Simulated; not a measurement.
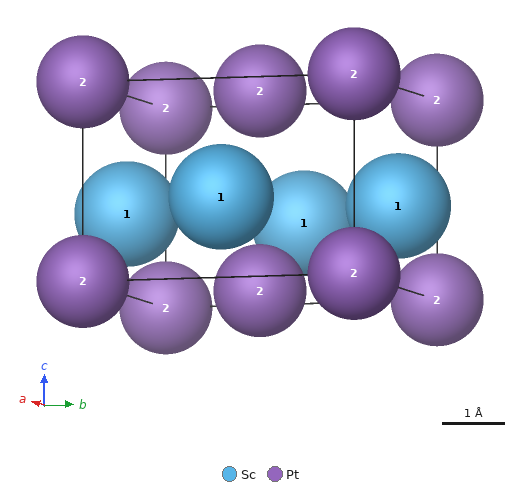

The structure as given in the input (spheres-only view of the cell 2 times as large as that of the calculation, set on its symmetry axes, seen at an oblique angle; atoms are numbered from 1 in the order of the input). An atom can appear more than once, as a periodic image.

## Single-point calculation of ScPt

System: ScPt (Cm, 2 atoms in the cell).
Method: DFT PBEsol, scalar-relativistic, plane waves, PAW, no spin polarisation.

The structure derives from an entry of the Crystallography Open Database. It belongs to a series of runs on one base structure; here: atom 1 (Sc) moved by (-0.150, -0.300) A along [1 1 0] and z. Figures and captions count atoms from 1; the log counts them from 0 in places.

**Input file**
```yaml
crystal:
  lattice:
    - [3.27, 0.0, 0.0]
    - [0.0, 3.27, 0.0]
    - [0.0, 0.0, 3.27]
  atoms:
    - { symbol: Sc, position: [0.4675639091, 0.4675639091, 0.4082568807] }
    - { symbol: Pt, position: [0.0, 0.0, 0.0] }
basis:
  ecutwfc: 420
kpoints:
  mp_grid: { grid: [14, 14, 14] }
hamiltonian:
  xc: pbesol
scf:
  occupations: { method: gaussian, width: 0.15 }
output:
  forces: true
  stress: true
  eigenvalues: true
  write_density: true
  write_potential: true
  elf: true
  volumetric_format: npy
```

Hardware: 1 thread of Arm Neoverse V2, 24 GiB of memory available, shared host.

Command:
```bash
dft run input.yaml --threads 1 --pin off --max-ram 2560MiB --backend cpu --events-out ev --progress --plain --runs-dir out
```

**Output**
```
Engine: dft, aarch64-unknown-linux-gnu
Pseudopotentials: kind: paw
Pseudopotential: Sc, paw, valence charge 11, recommended cutoff 420 eV (normal), Sc.paw
Pseudopotential: Pt, paw, valence charge 18, recommended cutoff 420 eV (normal), Pt.paw
Functional definition: PBEsol
  exchange = pbesol_x
  correlation = pbesol_c
Crystal: 2 atoms, lattice volume = 34.966 Å³
Basis set: ecut = 420 eV, 691 PW (Γ), exchange–correlation on 48×48×48 points (8 copies of the dense FFT grid, shifted against one another)
Bands: 19, of which v1, the nominal top of the filled ones, is band 15 counted from 1 (14 counted from 0)
Symmetry: 2 space group operations
Space group: Cm (ITA 8), of the structure as read, at distance tolerance 3.3e-5 Å
k-points: 744 of 2744 (time reversal used)
Non-local potential: Sc, projectors of the file, l = 0: 3, l = 1: 2, l = 2: 3, l = 3: 1
Non-local potential: Pt, projectors of the file, l = 0: 3, l = 1: 2, l = 2: 2, l = 3: 1
PAW form: soft (Blöchl's): semilocal exchange-correlation on the pseudo side does not see the compensation charge
PAW frozen core: Sc, regenerated for the run's functional, and the local potential with it (the file was generated under x = pbe(κ = 0.804, μ = 0.2195149727645171), c = pbe(β = 0.06672455060314922))
PAW frozen core: Pt, regenerated for the run's functional, and the local potential with it (the file was generated under x = pbe(κ = 0.804, μ = 0.2195149727645171), c = pbe(β = 0.06672455060314922))
PAW one-centre angular grid: Sc, 590 points (default); XC on 64 Gauss nodes
PAW one-centre angular grid: Pt, 590 points (default); XC on 64 Gauss nodes
Initial density: superposition of atomic densities (neutral atoms: chi_scale 0, normalization atom), corrected by the library's trained network
Initial wavefunctions: pseudopotential atomic-orbital guess
Functional: x = pbesol(κ = 0.804, μ = 0.12345679012345678), c = pbesol(β = 0.046)
SCF iter   1: F=—  HF=-14497.396826 eV  |F-HF|=—  |Δ(HF+E_count)|=         —  Δρ=7.10e-3  dr2=1.87e-2  ethr=1.77e-3  ⟨swp⟩=4.1  Hψ=55180  notcnv=0
preconditioner: auto → none  [metal: Δε(μ)=0.015 eV  Ē_g=5.791 eV  σ=0.150 eV  W_gap=0.06  n_scr=6 (ndim 8)  ℏωp=22.6 eV  f_vac=0.000  D(μ)=1.07/eV (n_scr^D=6)  sad-step TF]
SCF iter   2: F=—  HF=-14497.393380 eV  |F-HF|=—  |Δ(HF+E_count)|=   3.45e-3  Δρ=3.66e-3  dr2=5.14e-3  ethr=6.47e-5  ⟨swp⟩=1.3  Hψ=20620  notcnv=0
SCF iter   3: F=—  HF=-14497.391989 eV  |F-HF|=—  |Δ(HF+E_count)|=   1.39e-3  Δρ=3.17e-4  dr2=2.63e-5  ethr=1.77e-5  ⟨swp⟩=2.0  Hψ=18736  notcnv=0
SCF iter   4: F=—  HF=-14497.391994 eV  |F-HF|=—  |Δ(HF+E_count)|=   4.26e-6  Δρ=6.69e-5  dr2=2.12e-6  ethr=9.07e-8  ⟨swp⟩=2.3  Hψ=21644  notcnv=0
SCF iter   5: F=—  HF=-14497.391993 eV  |F-HF|=—  |Δ(HF+E_count)|=   6.24e-7  Δρ=2.13e-5  dr2=2.39e-7  ethr=7.32e-9  ⟨swp⟩=2.0  Hψ=21054  notcnv=0
SCF iter   6: F=-14497.391993 eV  HF=-14497.391993 eV  |F-HF|=3.41e-9  |Δ(HF+E_count)|=   6.43e-8  Δρ=4.51e-6  dr2=6.32e-9  ethr=3.45e-10  ⟨swp⟩=7.7  Hψ=78891  notcnv=0
SCF 1 converged in 6 iterations: F = -14497.391993 eV  dr2 = 6.32e-9
  greatest PAW one-centre occupation: 1.000 electrons in one spin orbital (limit 2), on the Pt atom at site 1 (counted from 0), in its partial waves of l = 0
SCF converged after 6 iterations
Free energy (F): -14497.391993 eV
Harris-Foulkes:  -14497.391993 eV  (|F-HF|=3.41e-9)
Internal energy: -14497.379865 eV  (E = F + TS)
E sigma→0 (E₀):  -14497.385929 eV
Entropy (-TS):   -0.012128 eV (-6.064 meV/atom)
Fermi energy:    17.009893 eV
--- Per-component energies (eV) ---
  E_band       = -336.123007
  E_kinetic    = 903.425883
  E_local      = -2540.978622  (includes V_loc(G=0)·N_el)
  E_nonlocal   = 285.279002
  E_hartree    = 929.336047
  E_xc         = -366.074016
  E_vxc        = -434.101869  (∫ρ·V_xc dr)
  E_paw        = -10248.733018  (= ΣΔE_a)
  E_vpaw       = -408.418813  (= ΣTr[D̂ρ^β])
  E_aug_tail   = 0.000195  (compensation charges beyond the density's cutoff)
  E_ewald      = -3460.051341
  E_core_change = 0.416006  (= ΣΔE_core)
  E_smearing   = -0.012128  (= −TS)
  E_closure    = -0.000000  (closes the sum)
  Σ components = -14497.391993   (vs F -14497.391993, Δ=0.00e0)
--- Forces (eV/Å), atoms counted from 1 ---
  atom   1  Sc     0.49679173     0.49679173     1.24968469
  atom   2  Pt    -0.49675421    -0.49675421    -1.24968014
  max |Σ_I F_I| component: 3.75e-5 eV/Å
--- Stress (GPa, compression-positive) ---
        4.004424       0.842546       1.856651
        0.842546       4.004424       1.856651
        1.856650       1.856650       2.553558
  P = ⅓ Tr σ = 3.5208 GPa (35.208 kbar)
--- Band table (eV; the first three rows and the last of 744) ---
  k-point 0: bands = ["-81.6898", "-35.8914", "-35.8711", "-35.8388", "-32.4057", "-11.0638", "-11.0432", "-11.0400", "8.9533", "11.6290", "11.8698", "13.9267", "14.2445", "14.2458", "18.0200", "18.6392", "20.3606", "20.3728", "20.8081"]
  k-point 1: bands = ["-81.6897", "-35.8916", "-35.8709", "-35.8406", "-32.4042", "-11.0755", "-11.0434", "-11.0393", "9.0464", "11.6573", "11.9277", "13.9343", "14.2188", "14.2266", "18.0347", "18.5665", "20.2126", "20.2321", "20.7511"]
  k-point 2: bands = ["-81.6896", "-35.8923", "-35.8705", "-35.8454", "-32.4000", "-11.1097", "-11.0424", "-11.0375", "9.3181", "11.7389", "12.0950", "13.9479", "14.1438", "14.1856", "18.0535", "18.3693", "19.8330", "19.8920", "20.6435"]
  k-point 743: bands = ["-81.6873", "-35.9212", "-35.9022", "-35.8682", "-32.3457", "-11.2516", "-11.2313", "-11.2285", "12.6581", "12.6828", "12.7255", "15.3850", "15.4106", "15.6178", "15.7470", "15.7582", "20.1069", "20.8293", "20.8557"]
```

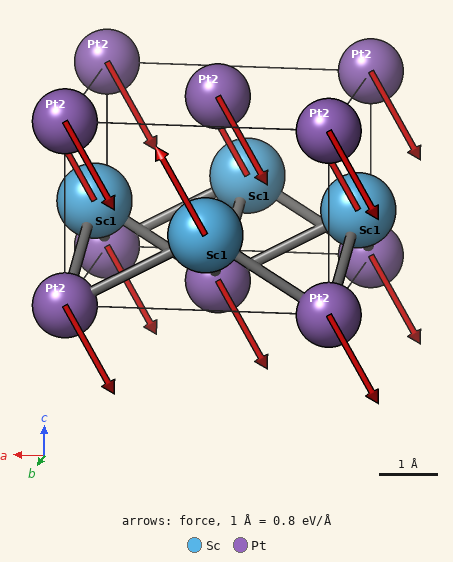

Forces on the atoms as red arrows (ball-and-stick view of the cell 2 times as large as that of the calculation, set on its symmetry axes, seen at an oblique angle; atoms are numbered from 1 in the order of the input). The largest act on Sc1 (1.43 eV/Å); Pt2 (1.43 eV/Å). The geometry is not a stationary point of this energy.

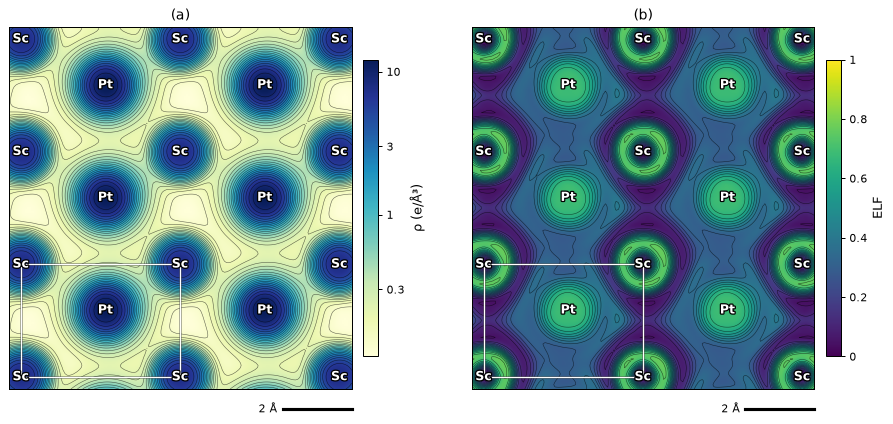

(a) valence electron density; (b) ELF on the (010) plane of the conventional cell. Sc–Pt (2.54 Å): the density is about 0.46 e/Å³ at the midpoint; the ELF is about 0.30 at the midpoint (no localised pair between them). Sc–Pt (2.80 Å): the density is about 0.28 e/Å³ at the midpoint, with its minimum of 0.25 e/Å³ about 1.2 Å from Sc; the ELF is about 0.30 at the midpoint, as expected for ionic bonding with no shared pair. Away from the nuclei the density in this plane falls to 0.1 e/Å³ at its lowest. The strong features right at Sc and Pt lie inside the PAW spheres (semicore, d or f shells) and say nothing about bonding. In a PAW calculation such maps are meaningful between the atoms, not at the nuclei.

**Key numbers**

| quantity | value |
| --- | --- |
| outcome | converged |
| space group (tolerance 0.01 Å) | Cm (8) |
| electrons treated | 29 |
| free energy | −14497.3920 eV |
| Fermi energy | 17.010 eV |
| gap on the k-point mesh | none (metallic) |
| pressure | 3.52 GPa |
| largest force (length of the vector) | 1.434 eV/Å |
| wall time | 41 s |
| peak memory | 0.72 GiB |

**Notes**

Spin–orbit coupling is left out, which matters for Pt.
